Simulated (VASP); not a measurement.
# Te2Mo with and without spin-orbit coupling, part 4 of 4

What does spin-orbit coupling change in Te2Mo, and what does it cost? All runs use LDA. Left out of this account: 1 further run (self-consistent run: a reference on another mesh). The start is a cell from a database of measured crystal structures.

VASP 6.6.1, plane waves and PAW; the level of theory is named at each step.

Still holding for the runs below: The bonds form layers, held to each other by dispersion, which LDA lacks; its overbinding stands in for it by accident.

So far. Step 5 (Total and projected DOS (LDA + SOC)): The gap on this mesh is 0.79 eV, over the 0.66 eV of the band run, since this mesh misses a band edge. In the top eV of the valence band the largest shares in the PAW spheres are Mo d 43 % and Te p 23 %; in the lowest eV of the conduction band, Mo d 64 % and Te p 9 %. The rest lies in smaller channels or between the spheres. Step 6 (Relaxing cell and atoms (LDA)): It ends with a largest force of 0.007 eV/Å and a pressure of -0.01 GPa.

**7. Relaxing cell and atoms (LDA + SOC)**

This step: LDA, spin-orbit coupling; plane waves and PAW (Te, Mo_sv) (VASP 6.6.1).

The same relaxation with spinors and spin-orbit coupling.

Contents of INCAR:

```
SYSTEM = Te2Mo
PREC = Accurate
ENCUT = 400
EDIFF = 1E-06
NELM = 100
ISMEAR = -1
SIGMA = 0.05
LREAL = .FALSE.
ALGO = Normal
GGA = CA
LNONCOLLINEAR = .TRUE.
MAGMOM = 0 0 0 0 0 0 0 0 0 0 0 0 0 0 0 0 0 0
NBANDS = 64
GGA_COMPAT = .FALSE.
LASPH = .TRUE.
LSORBIT = .TRUE.
LMAXMIX = 4
LORBIT = 11
LWAVE = .FALSE.
LCHARG = .FALSE.
KPAR = 4
IBRION = 2
NSW = 60
ISIF = 3
EDIFFG = -0.01
```

Contents of POSCAR:

```
Te2Mo
1.0
    3.5182000000      0.0000000000      0.0000000000
   -1.7591000000      3.0468505756      0.0000000000
    0.0000000000      0.0000000000     13.9736000000
Te Mo
4 2
Direct
    0.3333333333      0.6666666667      0.6210000000
    0.6666666667      0.3333333333      0.1210000000
    0.3333333333      0.6666666667      0.8790000000
    0.6666666667      0.3333333333      0.3790000000
    0.3333333333      0.6666666667      0.2500000000
    0.6666666667      0.3333333333      0.7500000000
```

Contents of KPOINTS:

```
Automatic mesh
0
Gamma
7 7 2
0 0 0
```

The projector-augmented-wave data sets are Te and Mo_sv (LDA family, release 64).

Launch:

```
> mpirun -np 4 vasp_ncl
```

Output:

```text
[... set-up lines as in an earlier step ...]
 entering main loop
       N       E                     dE             d eps       ncg     rms          rms(c)
[... 16 cycles as in an earlier step ...]
   1 F= -.41851166E+02 E0= -.41851150E+02  d E =-.418512E+02  mag=     0.0000    -0.0000     0.0000
 curvature:   0.00 expect dE= 0.000E+00 dE for cont linesearch  0.000E+00
 trial: gam= 0.00000 g(F)=  0.941E-02 g(S)=  0.168E+00 ort = 0.000E+00 (trialstep = 0.100E+01)
 search vector abs. value=  0.177E+00
 bond charge predicted
       N       E                     dE             d eps       ncg     rms          rms(c)
DAV:   1    -0.441392466187E+02   -0.22881E+01   -0.52421E+01  2072   0.561E+01    0.181E+01
DAV:   2    -0.424255637233E+02    0.17137E+01   -0.14552E+01  2168   0.250E+01    0.716E+00
DAV:   3    -0.418745725453E+02    0.55099E+00   -0.36862E+00  2120   0.939E+00    0.482E+00
DAV:   4    -0.418091264810E+02    0.65446E-01   -0.33418E-01  2088   0.308E+00    0.162E+00
DAV:   5    -0.417887448291E+02    0.20382E-01   -0.11614E-01  2344   0.206E+00    0.155E+00
DAV:   6    -0.417844934089E+02    0.42514E-02   -0.10890E-02  2296   0.637E-01    0.985E-01
DAV:   7    -0.417826419440E+02    0.18515E-02   -0.13711E-02  2312   0.453E-01    0.187E-01
DAV:   8    -0.417827031042E+02   -0.61160E-04   -0.86529E-04  2216   0.138E-01    0.197E-01
DAV:   9    -0.417827180011E+02   -0.14897E-04   -0.11625E-04  2384   0.634E-02    0.400E-02
DAV:  10    -0.417827109243E+02    0.70767E-05   -0.22523E-05  2272   0.308E-02    0.398E-02
DAV:  11    -0.417827096670E+02    0.12573E-05   -0.29100E-06  2128   0.846E-03    0.345E-02
DAV:  12    -0.417827094720E+02    0.19498E-06   -0.74525E-07  1216   0.455E-03
   2 F= -.41782709E+02 E0= -.41782689E+02  d E =0.684569E-01  mag=    -0.0000     0.0000    -0.0000
[... from here on, the cycles between the ionic steps are left out ...]
   3 F= -.41884626E+02 E0= -.41884609E+02  d E =-.334600E-01  mag=     0.0000     0.0000    -0.0000
   4 F= -.41889947E+02 E0= -.41889933E+02  d E =-.532073E-02  mag=    -0.0000    -0.0000     0.0000
   5 F= -.41890337E+02 E0= -.41890323E+02  d E =-.571076E-02  mag=    -0.0000     0.0000     0.0000
   6 F= -.41891301E+02 E0= -.41891286E+02  d E =-.963581E-03  mag=    -0.0000     0.0000     0.0000
   7 F= -.41892949E+02 E0= -.41892929E+02  d E =-.261145E-02  mag=     0.0000     0.0000     0.0000
   8 F= -.41893409E+02 E0= -.41893389E+02  d E =-.460401E-03  mag=     0.0000    -0.0000    -0.0000
   9 F= -.41894275E+02 E0= -.41894253E+02  d E =-.132617E-02  mag=    -0.0000     0.0000    -0.0000
  10 F= -.41893694E+02 E0= -.41893667E+02  d E =-.745308E-03  mag=     0.0000     0.0000     0.0000
  11 F= -.41894417E+02 E0= -.41894394E+02  d E =-.146850E-02  mag=    -0.0000    -0.0000    -0.0000
  12 F= -.41894520E+02 E0= -.41894496E+02  d E =-.103335E-03  mag=    -0.0000    -0.0000    -0.0000
  13 F= -.41894631E+02 E0= -.41894604E+02  d E =-.213817E-03  mag=    -0.0000    -0.0000     0.0000
 curvature:  -2.14 expect dE=-0.232E-03 dE for cont linesearch -0.502E-05
 ZBRENT: extrapolating
 opt :   0.8115  next Energy=   -41.894637 (dE=-0.220E-03)
 bond charge predicted
       N       E                     dE             d eps       ncg     rms          rms(c)
DAV:   1    -0.418948481524E+02   -0.21652E-03   -0.72020E-03  2072   0.568E-01    0.120E-01
DAV:   2    -0.418947253626E+02    0.12279E-03   -0.16261E-03  2208   0.245E-01    0.115E-01
DAV:   3    -0.418946447041E+02    0.80658E-04   -0.24392E-04  2200   0.787E-02    0.235E-02
DAV:   4    -0.418946383243E+02    0.63799E-05   -0.45566E-05  2384   0.279E-02    0.219E-02
DAV:   5    -0.418946358877E+02    0.24366E-05   -0.13214E-05  2368   0.226E-02    0.228E-02
DAV:   6    -0.418946358369E+02    0.50744E-07   -0.76278E-07  1224   0.459E-03
  14 F= -.41894636E+02 E0= -.41894608E+02  d E =-.218812E-03  mag=    -0.0000     0.0000    -0.0000
 curvature:  -2.80 expect dE=-0.209E-03 dE for cont linesearch -0.194E-06
 trial: gam=-0.15895 g(F)=  0.110E-04 g(S)=  0.638E-04 ort =-0.163E-04 (trialstep = 0.339E+00)
 search vector abs. value=  0.177E-03
 reached required accuracy - stopping structural energy minimisation
```

The job ended after 5.6 min (4 MPI ranks of Intel Xeon 6975P-C (Granite Rapids), shared host; peak memory 1.9 GiB; 20 min of CPU time).

From OUTCAR (step 7):

```text
   NELECT =      52.0000    total number of electrons

 E-fermi :   8.9528

 k-point     1 :       0.0000    0.0000    0.0000
  band No.  band energies     occupation
    ...
     48       7.6863      1.00000
     49       8.3459      0.99999
     50       8.3459      0.99999
     51       8.6300      0.99843
     52       8.6300      0.99843
     53      11.2470      0.00000
     54      11.2470      0.00000
     55      11.4055      0.00000
     56      11.4055      0.00000
     57      11.5085      0.00000
    ...

  Total       -0.0525451     -0.0525451     -0.0491198      0.0000000      0.0000000      0.0000000
  in kB       -0.5861104     -0.5861104     -0.5479027      0.0000000      0.0000000      0.0000000
  external PRESSURE =      -0.5733745 kB  Pullay stress =       0.0000000 kB

 POSITION                                       TOTAL-FORCE (eV/Angst)
 -----------------------------------------------------------------------------------
     -0.00000      2.00638      8.49991        -0.000000     -0.000000      0.007555
      1.73757      1.00319      1.63306         0.000000      0.000000      0.007555
     -0.00000      2.00638     12.10063        -0.000000     -0.000000     -0.007555
      1.73757      1.00319      5.23379         0.000000      0.000000     -0.007555
     -0.00000      2.00638      3.43342         0.000000     -0.000000      0.000000
      1.73757      1.00319     10.30027        -0.000000      0.000000      0.000000
 -----------------------------------------------------------------------------------
    total drift:                               -0.000000      0.000000     -0.000000

  FREE ENERGIE OF THE ION-ELECTRON SYSTEM (eV)
  ---------------------------------------------------
  free  energy   TOTEN  =       -41.8946358369 eV

  energy  without entropy=      -41.8945806340  energy(sigma->0) =      -41.89460824

 Spin-Orbit-Coupling matrix elements
 Ion:    1  E_soc:     -0.2097242
 Ion:    2  E_soc:     -0.2097242
 Ion:    3  E_soc:     -0.2097242
 Ion:    4  E_soc:     -0.2097242
 Ion:    5  E_soc:     -0.2130200
 Ion:    6  E_soc:     -0.2130200

 magnetization (x)
# of ion       s       p       d       tot
------------------------------------------
    1        0.000   0.000  -0.000   0.000
    2       -0.000  -0.000   0.000  -0.000
    3       -0.000  -0.000   0.000  -0.000
    4        0.000   0.000  -0.000   0.000
    5        0.000   0.000   0.000   0.000
    6        0.000  -0.000  -0.000  -0.000
--------------------------------------------------
tot          0.000   0.000  -0.000   0.000

 magnetization (y)
# of ion       s       p       d       tot
------------------------------------------
    1        0.000   0.000   0.000   0.000
    2        0.000   0.000   0.000   0.000
    3        0.000   0.000   0.000   0.000
    4        0.000   0.000   0.000   0.000
    5        0.000   0.000   0.000   0.000
    6        0.000   0.000   0.000   0.000
--------------------------------------------------
tot          0.000   0.000   0.000   0.000

[... 10 parts as in an earlier step ...]

[... 9 further parts left out ...]
```

CONTCAR:

```
Te2Mo
   1.00000000000000
     3.4751445522273681   -0.0000000000000000    0.0000000000000000
    -1.7375722761136840    3.0095634640573818   -0.0000000000000000
     0.0000000000000000   -0.0000000000000000   13.7336936822366216
  Te              Mo
     4     2
Direct
     0.3333333332999970    0.6666666667000030    0.6189089415378429
     0.6666666667000030    0.3333333332999970    0.1189089415378427
     0.3333333332999970    0.6666666667000030    0.8810910584621571
     0.6666666667000030    0.3333333332999970    0.3810910584621572
     0.3333333332999970    0.6666666667000030    0.2500000000000000
     0.6666666667000030    0.3333333332999970    0.7500000000000000
```

Relaxation path:

| step | energy less that of the first step (eV) | largest force (eV/Å) | pressure (GPa) | volume (Å³) |
| --- | --- | --- | --- | --- |
| 1 | 0.0000 | 0.2208 | -2.82 | 149.79 |
| 2 | 0.0685 | 0.8932 | 5.24 | 140.47 |
| 3 | -0.0335 | 0.1579 | -0.13 | 146.29 |
| 4 | -0.0388 | 0.0740 | -0.11 | 145.57 |
| 5 | -0.0392 | 0.0441 | -0.08 | 145.30 |
| 6 | -0.0401 | 0.0521 | 0.03 | 144.96 |
| 7 | -0.0418 | 0.0767 | 0.36 | 143.94 |
| 8 | -0.0422 | 0.0615 | 0.27 | 143.95 |
| 9 | -0.0431 | 0.0155 | 0.03 | 143.96 |
| 10 | -0.0425 | 0.0751 | -0.45 | 143.98 |
| 11 | -0.0433 | 0.0123 | -0.13 | 143.96 |
| 12 | -0.0434 | 0.0114 | -0.11 | 143.88 |
| 13 | -0.0435 | 0.0088 | -0.07 | 143.69 |
| 14 | -0.0435 | 0.0076 | -0.06 | 143.64 |

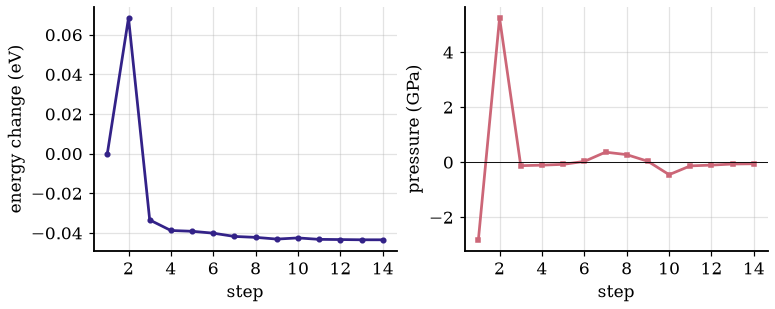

Energy and pressure along the relaxation.

| conventional cell, symmetrised | before | after | change |
| --- | --- | --- | --- |
| a (Å) | 3.518 | 3.475 | -1.2 % |
| b (Å) | 3.518 | 3.475 | -1.2 % |
| c (Å) | 13.974 | 13.734 | -1.7 % |
| volume (Å³/atom) | 24.96 | 23.94 | -4.1 % |

The atoms that moved most (Å, as changes of fractional coordinates times the final cell):

| atom | dx | dy | dz | length |
| --- | --- | --- | --- | --- |
| Te1 | 0.000 | 0.000 | -0.029 | 0.029 |
| Te3 | 0.000 | 0.000 | 0.029 | 0.029 |
| Te2 | 0.000 | 0.000 | -0.029 | 0.029 |
| Te4 | 0.000 | 0.000 | 0.029 | 0.029 |

Final coordinates:

```xyz
6
Lattice="3.4751 0.0000 0.0000 -1.7376 3.0096 0.0000 0.0000 0.0000 13.7337" Properties=species:S:1:pos:R:3 pbc="T T T"
Te    0.0000    2.0064    8.4999
Te    1.7376    1.0032    1.6331
Te    0.0000    2.0064   12.1006
Te    1.7376    1.0032    5.2338
Mo    0.0000    2.0064    3.4334
Mo    1.7376    1.0032   10.3003
```

Numbers from this step:

```
bands                           : 64
free energy (TOTEN)             : -41.89 eV
Fermi energy                    : 8.953 eV
pressure                        : -0.05734 GPa
SCF cycles over all ionic steps : 119
gap on the k-mesh               : 0.7382 eV
least direct gap on the k-mesh  : 1.228 eV
```

On-site spin-orbit energy by atom:

| atom | on-site spin-orbit energy (eV) |
| --- | --- |
| Te1 | -0.210 |
| Te2 | -0.210 |
| Te3 | -0.210 |
| Te4 | -0.210 |
| Mo5 | -0.213 |
| Mo6 | -0.213 |

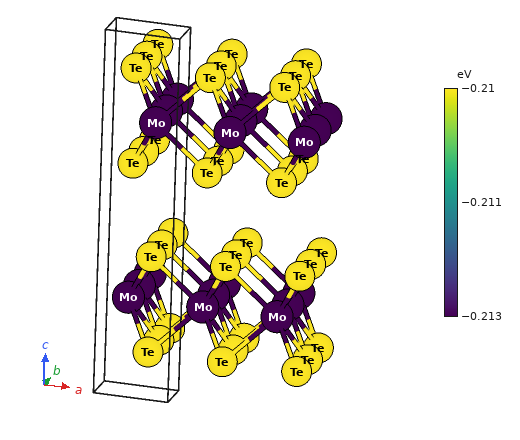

Atoms coloured by on-site spin-orbit energy. 3×3×1 cells are drawn.

The cell ends at 23.94 Å³/atom, under 0.05 % from the run without the coupling. The run took 4.4 times the core time, with 64 spinor bands against 32.

**8. Side by side**

| quantity | without | with spin-orbit coupling |
| --- | --- | --- |
| gap (eV) | 0.672 | 0.656 |
| core minutes, bands | 3 | 15 |
| core minutes, DOS | 0.64 | 3.2 |
| relaxed volume (Å³/atom) | 23.94 | 23.94 |
| core minutes, relaxation | 5.1 | 22 |

**9. What came out**

```
gap (eV), without → with                 : 0.672 → 0.656
relaxed volume (Å³/atom), without → with : 23.94 → 23.94
```

In words: Spin-orbit coupling moves the gap of Te2Mo from 0.67 to 0.66 eV. The relaxed volume moves by under 0.05 %. The spinor runs cost 4.4 to 5 times as much, on a shared host. Semilocal functionals usually underestimate gaps. The bonds form layers, and without a dispersion term the spacing between them, and what depends on it, is unreliable.

[Lines on the potential files, build, host, timing and source positions are cut from VASP's logs without a mark.]

[Logs are printed without paths, hosts, clocks, repeated set-up lines and the standing remarks that a program may print on its own settings, such as how far it seeks lower states.]

[Hosts, paths, dates, database ids (printed as entryN), source tags and the programs' standing remarks are cut or masked in the printed files.]

[A measured line is paired with the nearest computed mode of its activity, which favours agreement.]

[In band tables of VASP the shares of atoms and orbitals are scaled to a sum of 1 inside the atoms' spheres.]
